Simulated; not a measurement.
# Vibrational spectrum of crystalline MoSe₂

MoSe₂ in the hexagonal space group P6₃/mmc, a = 3.248 Å and c = 12.742 Å. The plot shows phonons computed with LDA by density-functional perturbation theory on 3 × 3 × 1 wavevectors (a plane-wave cutoff of 420 eV and 9 × 9 × 2 k-points), at the computed lattice constants. The density of states is smoothed a little.

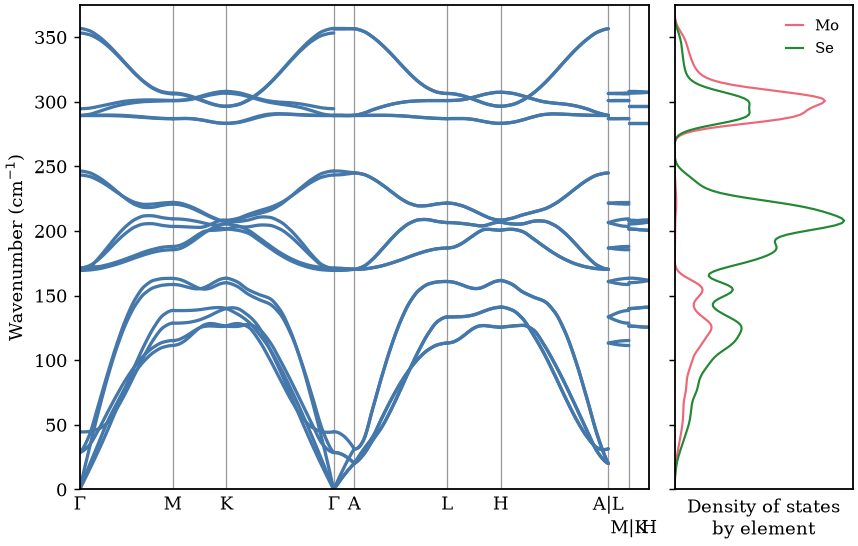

The primitive cell holds six atoms, which makes 18 branches: three acoustic ones and 15 optical ones. A gap from 246 to 283 cm⁻¹ parts the lower 12 branches from the upper 6. Under the gap Se carries about 85 % of the kinetic energy, over it Mo carries about 65 %. The density of states peaks near 301 cm⁻¹; half of all modes lie below 205 cm⁻¹.

Along one cell axis the force constants reach over a single cell, so the dispersion in that direction is only rough.

The run (DFPT phonons, LDA, MoSe2, 6 atoms, k-mesh 9×9×2, cutoff 420 eV, q-mesh 3×3×1) took 13 s on 1 × NVIDIA GB200 with 18 threads of Arm Neoverse V2, shared host.
